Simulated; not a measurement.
**Monolayer T-MgI2, strain -1 %: surface electronic structure**

Wanted: the bands by layer, the work function or ionisation potential, and valence spectra of monolayer T-MgI2, strain -1 %. Spin–orbit coupling is left out of the bands unless a step names it.

Program: an electronic-structure code. Level of theory: DFT, PBEsol, plane-wave PAW, scalar-relativistic; PAW set soft_1. Results are calculated unless marked as measured.

## 1. The structure

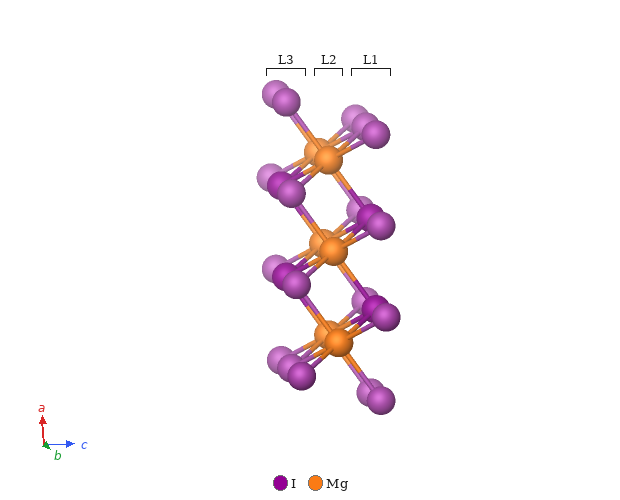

The cell as given, from the side, with the c axis across the page (iodine purple, magnesium orange). 2×1×1 cells are drawn. Some periodic images of atoms are drawn too.

The cell holds 3 atoms: 2 I and 1 Mg. Its edges and angles: a = 4.099 Å, b = 4.099 Å, c = 18.440 Å, α = 90.0°, β = 90.0°, γ = 120.0°. It derives from MgI2. How the cell was made: sheets cut from a layered crystal; 1 sheet; biaxial strain (%): -1. Regions: L1, 1 atom (1 I); L2, 1 atom (1 Mg); L3, 1 atom (1 I). Vacuum lies along c.

## 2. Relaxing the atoms

The cut or typed positions aren't at rest, and spectra shift with geometry, so the relaxation comes first. A dispersion term is on.

Contents of input.yaml:

```yaml
crystal:
  lattice:
    - [4.0986, 0.0, 0.0]
    - [-2.0493, 3.5494917203, 0.0]
    - [0.0, 0.0, 18.44]
  atoms:
    - { symbol: I, position: [0.333333333, 0.666666667, 0.593275488] }
    - { symbol: Mg, position: [0.0, 0.0, 0.5] }
    - { symbol: I, position: [0.666666667, 0.333333333, 0.406724512] }
kpoints:
  mp_grid: { grid: [6, 6, 1] }
scf:
  occupations: { method: fermi_dirac, width: 0.02 }
  n_extra_bands: 8
hamiltonian:
  xc: pbesol
  pseudopotentials: { kind: paw, paw: { folder: soft_1 }, xc_functional: pbe }
  dispersion: d3bj
output:
  forces: true
  write_potential: true
  volumetric_format: []
relax:
  f_tol: 0.03
  max_steps: 45
```

On the command line:

```sh
$ dft run input.yaml --threads 4 --pin off --max-ram 11264MiB --backend cpu --events-out ev --progress --plain --runs-dir out
```

Numbers of over 12 decimals in the logs are rounded to 6 here.

The program printed:

```text
scf.n_extra_bands = 8 over 22 filled bands (N_el = 44.0): the run solves 30 bands
Engine: dft, aarch64-unknown-linux-gnu
Pseudopotentials: kind: paw
Pseudopotential: I, paw, valence charge 17, recommended cutoff 420 eV (normal), soft_1/I.paw
Pseudopotential: Mg, paw, valence charge 10, recommended cutoff 420 eV (normal), soft_1/Mg.paw
Functional definition: PBEsol
  exchange = pbesol_x
  correlation = pbesol_c
Crystal: 3 atoms, lattice volume = 268.264 Å³
Basis set: ecut = 420 eV, 5185 PW (Γ), exchange–correlation on 60×60×250 points (8 copies of the dense FFT grid, shifted against one another)
Bands: 30, of which v1, the nominal top of the filled ones, is band 22 counted from 1 (21 counted from 0)
Symmetry: 12 space group operations
Space group: P-3m1 (ITA 164), of the structure as read, at distance tolerance 6.4e-5 Å
k-points: 7 of 36
Non-local potential: I, projectors of the file, l = 0: 2, l = 1: 2, l = 2: 2, l = 3: 1
Non-local potential: Mg, projectors of the file, l = 0: 3, l = 1: 2, l = 2: 1
PAW form: soft (Blöchl's): semilocal exchange-correlation on the pseudo side does not see the compensation charge
PAW frozen core: I, regenerated for the run's functional, and the local potential with it (the file was generated under x = pbe(κ = 0.804, μ = 0.219515), c = pbe(β = 0.066725))
PAW frozen core: Mg, regenerated for the run's functional, and the local potential with it (the file was generated under x = pbe(κ = 0.804, μ = 0.219515), c = pbe(β = 0.066725))
PAW one-centre angular grid: I, 590 points (default); XC on 64 Gauss nodes
PAW one-centre angular grid: Mg, 110 points (default); XC on 64 Gauss nodes
Initial density: superposition of atomic densities (neutral atoms: chi_scale 0, normalization atom)
Initial wavefunctions: pseudopotential atomic-orbital guess
Functional: x = pbesol(κ = 0.804, μ = 0.123457), c = pbesol(β = 0.046)
iter 1 solved again at ethr=1.28e-3 eV; its pass at ethr=3.10e-3 eV (dr2=5.65e-1 eV) is discarded
SCF iter   1: F=—  HF=-16780.730147 eV  |F-HF|=—  |Δ(HF+E_count)|=         —  Δρ=1.01e-2  dr2=5.29e-1  ethr=1.28e-3  ⟨swp⟩=1.9  Hψ=1494  notcnv=0
preconditioner: auto → Resta (q_TF=auto, 2.019 Å⁻¹)  ε∞=1.7  [insulator: Δε(μ)=3.886 eV  Ē_g=11.013 eV  σ=0.020 eV  W_gap=1.00  n_scr=40 (ndim 8)  ℏωp=9.1 eV  f_vac=0.616  D(μ)=0.00/eV (n_scr^D=0)  ε∞_Penn≈1.7  vacuum switching on, ρ_ref=8.8e-3 e/Å³]
SCF iter   2: F=—  HF=-16780.593093 eV  |F-HF|=—  |Δ(HF+E_count)|=   1.37e-1  Δρ=4.90e-3  dr2=8.70e-2  ethr=1.20e-3  ⟨swp⟩=3.4  Hψ=351  notcnv=0
SCF iter   3: F=—  HF=-16780.577855 eV  |F-HF|=—  |Δ(HF+E_count)|=   1.52e-2  Δρ=1.54e-3  dr2=1.40e-2  ethr=1.98e-4  ⟨swp⟩=4.0  Hψ=366  notcnv=0
SCF iter   4: F=—  HF=-16780.575609 eV  |F-HF|=—  |Δ(HF+E_count)|=   2.25e-3  Δρ=5.29e-4  dr2=9.05e-4  ethr=3.18e-5  ⟨swp⟩=4.6  Hψ=428  notcnv=0  defer=3
SCF iter   5: F=—  HF=-16780.575599 eV  |F-HF|=—  |Δ(HF+E_count)|=   1.06e-5  Δρ=1.37e-4  dr2=3.29e-5  ethr=2.06e-6  ⟨swp⟩=2.0  Hψ=254  notcnv=0  defer=3
SCF iter   6: F=-16780.575613 eV  HF=-16780.575612 eV  |F-HF|=1.61e-7  |Δ(HF+E_count)|=   1.35e-5  Δρ=1.70e-5  dr2=6.78e-7  ethr=5.11e-8  ⟨swp⟩=12.0  Hψ=1747  notcnv=0
SCF 1 converged in 6 iterations: F = -16780.575613 eV  dr2 = 6.78e-7
  greatest PAW one-centre occupation: 1.000 electrons in one spin orbital (limit 2), on the Mg atom at site 1 (counted from 0), in its partial waves of l = 0
relax step   1: F+E_penalty+E_count = -16780.57561251 eV  Δ(F+E_penalty+E_count) = +0.000e0 eV  max|allowed force component| = 2.493e-1 eV/Å  Δτ_max = 0.0000 Å  (6 SCF iters, dr2 threshold 2.25e-5 eV, accepted)
Initial density: handed on by an earlier stage of this run
Initial wavefunctions: those handed on with the density
iter 1 solved again at ethr=2.20e-5 eV; its pass at ethr=3.10e-3 eV (dr2=9.66e-3 eV) is discarded
SCF iter   1: F=—  HF=-16780.586932 eV  |F-HF|=—  |Δ(HF+E_count)|=         —  Δρ=1.66e-3  dr2=1.41e-2  ethr=2.20e-5  ⟨swp⟩=2.6  Hψ=939  notcnv=0  defer=19
eigensolver tolerance schedule calibrated: the retry pair's looser diagonalisation under-reported the residual by θ = 0.31 (0.15/decade); ethr = c·dr2/N_el runs at the constant in force after the calibration composes with the one it found (an armed cap, an earlier calibration), c = 4.7e-2
preconditioner: auto → Resta (q_TF=auto, 2.019 Å⁻¹)  ε∞=1.7  [insulator: Δε(μ)=3.618 eV  Ē_g=10.876 eV  σ=0.020 eV  W_gap=1.00  n_scr=40 (ndim 8)  ℏωp=9.1 eV  f_vac=0.631  D(μ)=0.00/eV (n_scr^D=0)  ε∞_Penn≈1.7  vacuum switching on, ρ_ref=8.6e-3 e/Å³]
SCF iter   2: F=—  HF=-16780.583732 eV  |F-HF|=—  |Δ(HF+E_count)|=   3.20e-3  Δρ=6.79e-4  dr2=1.44e-3  ethr=1.50e-5  ⟨swp⟩=4.6  Hψ=449  notcnv=0  defer=19
SCF iter   3: F=—  HF=-16780.583427 eV  |F-HF|=—  |Δ(HF+E_count)|=   3.05e-4  Δρ=3.52e-4  dr2=2.88e-4  ethr=1.53e-6  ⟨swp⟩=3.0  Hψ=391  notcnv=0  defer=19
SCF iter   4: F=—  HF=-16780.583386 eV  |F-HF|=—  |Δ(HF+E_count)|=   4.11e-5  Δρ=5.01e-5  dr2=7.59e-6  ethr=3.07e-7  ⟨swp⟩=2.0  Hψ=250  notcnv=0  defer=19
SCF iter   5: F=-16780.583388 eV  HF=-16780.583388 eV  |F-HF|=1.26e-7  |Δ(HF+E_count)|=   1.63e-6  Δρ=8.30e-6  dr2=1.92e-7  ethr=4.13e-9  ⟨swp⟩=11.4  Hψ=1444  notcnv=0
SCF 2 converged in 5 iterations: F = -16780.583388 eV  dr2 = 1.92e-7
relax step   2: F+E_penalty+E_count = -16780.58338810 eV  Δ(F+E_penalty+E_count) = -7.776e-3 eV  max|allowed force component| = 1.629e-1 eV/Å  Δτ_max = 0.0810 Å  (5 SCF iters, dr2 threshold 3.88e-6 eV, accepted)
SCF iter   1: F=—  HF=-16780.588823 eV  |F-HF|=—  |Δ(HF+E_count)|=         —  Δρ=6.56e-4  dr2=2.12e-3  ethr=5.26e-5  ⟨swp⟩=6.3  Hψ=632  notcnv=0  defer=22
preconditioner: auto → Resta (q_TF=auto, 2.019 Å⁻¹)  ε∞=1.7  [insulator: Δε(μ)=3.622 eV  Ē_g=10.831 eV  σ=0.020 eV  W_gap=1.00  n_scr=40 (ndim 8)  ℏωp=9.1 eV  f_vac=0.626  D(μ)=0.00/eV (n_scr^D=0)  ε∞_Penn≈1.7  vacuum switching on, ρ_ref=8.5e-3 e/Å³]
SCF iter   2: F=—  HF=-16780.588381 eV  |F-HF|=—  |Δ(HF+E_count)|=   4.41e-4  Δρ=2.80e-4  dr2=2.23e-4  ethr=4.83e-6  ⟨swp⟩=2.6  Hψ=339  notcnv=0  defer=21
SCF iter   3: F=—  HF=-16780.588320 eV  |F-HF|=—  |Δ(HF+E_count)|=   6.13e-5  Δρ=1.40e-4  dr2=4.47e-5  ethr=5.06e-7  ⟨swp⟩=2.0  Hψ=231  notcnv=0  defer=21
SCF iter   4: F=-16780.588316 eV  HF=-16780.588316 eV  |F-HF|=2.63e-7  |Δ(HF+E_count)|=   4.60e-6  Δρ=1.88e-5  dr2=9.54e-7  ethr=3.77e-9  ⟨swp⟩=10.6  Hψ=1561  notcnv=0
SCF 3 converged in 4 iterations: F = -16780.588316 eV  dr2 = 9.54e-7
relax step   3: F+E_penalty+E_count = -16780.58831585 eV  Δ(F+E_penalty+E_count) = -4.928e-3 eV  max|allowed force component| = 1.133e-2 eV/Å  Δτ_max = 0.0329 Å  (4 SCF iters, dr2 threshold 1.66e-6 eV, accepted)
iter 1 solved again at ethr=2.17e-9 eV; its pass at ethr=3.10e-3 eV (dr2=9.56e-7 eV) is discarded
SCF iter   1: F=—  HF=-16780.588323 eV  |F-HF|=—  |Δ(HF+E_count)|=         —  Δρ=1.88e-5  dr2=9.56e-7  ethr=2.17e-9  ⟨swp⟩=1.0  Hψ=590  notcnv=0  defer=21
preconditioner: auto → Resta (q_TF=auto, 2.019 Å⁻¹)  ε∞=1.7  [insulator: Δε(μ)=3.606 eV  Ē_g=10.829 eV  σ=0.020 eV  W_gap=1.00  n_scr=40 (ndim 8)  ℏωp=9.1 eV  f_vac=0.627  D(μ)=0.00/eV (n_scr^D=0)  ε∞_Penn≈1.7  vacuum switching on, ρ_ref=8.5e-3 e/Å³]
SCF iter   2: F=—  HF=-16780.588316 eV  |F-HF|=—  |Δ(HF+E_count)|=   7.68e-6  Δρ=1.04e-5  dr2=3.01e-7  ethr=2.17e-9  ⟨swp⟩=1.0  Hψ=189  notcnv=0  defer=21
SCF iter   3: F=-16780.588316 eV  HF=-16780.588316 eV  |F-HF|=5.17e-8  |Δ(HF+E_count)|=   1.67e-7  Δρ=2.55e-6  dr2=6.66e-8  ethr=2.27e-10  ⟨swp⟩=10.0  Hψ=1233  notcnv=0
SCF 4 converged in 3 iterations: F = -16780.588316 eV  dr2 = 6.66e-8
relax step   4: F+E_penalty+E_count = -16780.58831589 eV  Δ(F+E_penalty+E_count) = -3.331e-8 eV  max|allowed force component| = 1.126e-2 eV/Å  Δτ_max = 0.0000 Å  (3 SCF iters, accepted)
NSCF: frozen V_eff on 7 k-points
the band table was solved once a step of the walk had ended and its energy, with any forces and stress, was formed, with the checks that follow a solve (1545 applications of the Hamiltonian). They found nothing against the state; the energy, forces and stress were not computed again (output.eigenvalues in the input reference)
SCF converged after 3 iterations
Free energy (F): -16780.588316 eV
Harris-Foulkes:  -16780.588316 eV  (|F-HF|=5.17e-8)
Internal energy: -16780.588316 eV  (E = F + TS)
E sigma→0 (E₀):  -16780.588316 eV
Fermi energy:    -0.261806 eV
--- Per-component energies (eV) ---
  E_band       = -1426.483095
  E_kinetic    = 390.239796
  E_local      = -24385.883308  (includes V_loc(G=0)·N_el)
  E_nonlocal   = 432.405595
  E_hartree    = 11548.777430
  E_xc         = -240.853525
  E_vxc        = -256.110324  (∫ρ·V_xc dr)
  E_paw        = -9699.806962  (= ΣΔE_a)
  E_vpaw       = -704.660525  (= ΣTr[D̂ρ^β])
  E_aug_tail   = -0.005109  (compensation charges beyond the density's cutoff)
  E_ewald      = 5174.247977
  E_disp       = -0.593343  (pairwise vdW)
  E_core_change = 0.883134  (= ΣΔE_core)
  E_smearing   = -0.000000  (= −TS)
  E_closure    = -0.000000  (closes the sum)
  Σ components = -16780.588316   (vs F -16780.588316, Δ=0.00e0)
--- Forces (eV/Å), atoms counted from 1 ---
  atom   1  I     -0.00000000     0.00000000    -0.01126065
  atom   2  Mg     0.00000000     0.00000000     0.00000000
  atom   3  I      0.00000000     0.00000000     0.01126065
  max |Σ_I F_I| component: 9.25e-18 eV/Å
--- Band table (eV; the first three rows and the last of 7) ---
  k-point 0: bands = [... 18 lower, -2.3481, -2.3481, -2.0611, -2.0611, 2.0456, 2.7856, 3.9307, 4.0219, ... 4 higher]
  k-point 1: bands = [... 18 lower, -2.9213, -2.7018, -2.6576, -2.1623, 2.7254, 3.3788, 4.0644, 4.1098, ... 4 higher]
  k-point 2: bands = [... 18 lower, -3.7192, -3.1058, -2.7389, -2.4333, 2.0074, 3.3282, 3.8340, 4.7968, ... 4 higher]
  k-point 6: bands = [... 18 lower, -4.6694, -4.1588, -2.9387, -2.9387, 2.3691, 4.2906, 4.2906, 6.0023, ... 4 higher]
--- Relaxed structure (4 steps of the walk, 4 accepted, 0 SCFs on fresh bases) ---
  F+E_penalty+E_count = -16780.58831589 eV   max|allowed force component| = 1.126e-2 eV/Å
  atoms:
    - { symbol: I, position: [0.333333, 0.666667, 0.590663] }
    - { symbol: Mg, position: [0, 0, 0.5] }
    - { symbol: I, position: [0.666667, 0.333333, 0.409337] }
```

Wall time 3 s (4 threads of Arm Neoverse V1, shared host); peak memory 0.51 GiB; 10 s of CPU time.

Step by step:

```csv
step,energy less that of the first step (eV),largest force component (eV/Å)
1,0.0000,0.2493
2,-0.0078,0.1629
3,-0.0127,0.0113
4,-0.0127,0.0113
```

The run keeps the 12 symmetry operations that it works with, so distortions that break them were not tested.

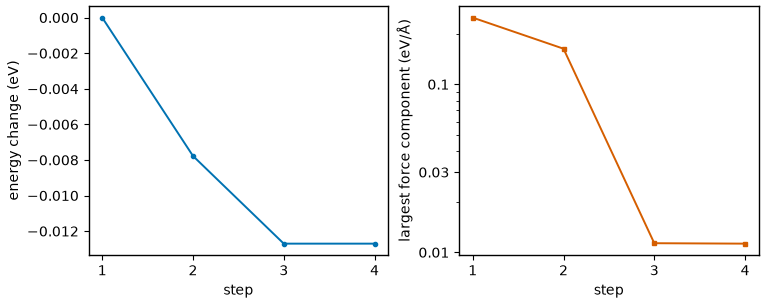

Energy and largest force along the relaxation.

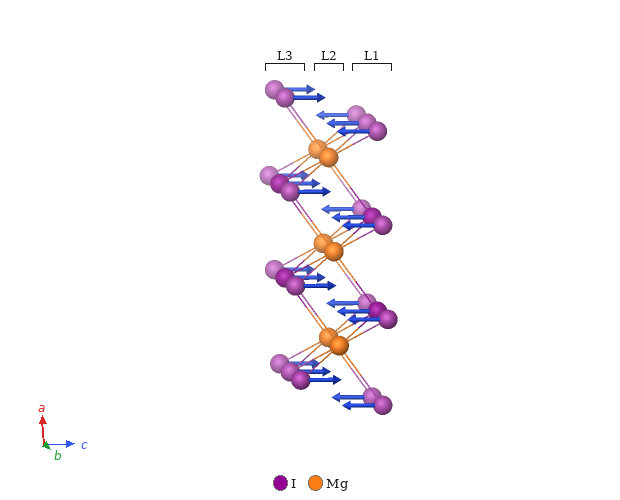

Displacements in the relaxation, exaggerated; the longest in the cell stands for 0.05 Å. 2×1×1 cells are drawn. Some periodic images of atoms are drawn too.

The atoms that moved most (Å):

```csv
atom,dx,dy,dz,length
I3,0.000,0.000,0.048,0.048
I1,0.000,0.000,-0.048,0.048
```

The relaxed structure:

```xyz
3
Lattice="4.0986 0.0000 0.0000 -2.0493 3.5495 0.0000 0.0000 0.0000 18.4400" Properties=species:S:1:pos:R:3
I     0.0000    2.3663   10.8918
Mg    0.0000    0.0000    9.2200
I     2.0493    1.1832    7.5482
```

Numbers from this step:

* free energy: -16780.5883 eV
* Fermi energy: -0.2618 eV
* symmetry operations: 12
* gap on the k-mesh: 3.606 eV
* ionisation potential, upper face: 6.33 eV
* upper vacuum level less the lowest empty level (Kohn–Sham affinity): 2.724 eV
* ionisation potential, lower face: 6.33 eV

The relaxation ends 4.2 meV an atom lower, with a largest force component of 0.011 eV/Å.

(Continued in part 2 of 2.)

[Logs are printed without paths, hosts, clocks, repeated set-up lines and the standing remarks that a program may print on its own settings, such as how far it seeks lower states.]

[Hosts, paths, dates, database ids (printed as entryN), source tags and the programs' standing remarks are cut or masked in the printed files.]

[Maps of the electrostatic potential energy from the program leave out the sawtooth potential of an applied field or a dipole correction, so their vacuum need not be flat; work functions include it.]
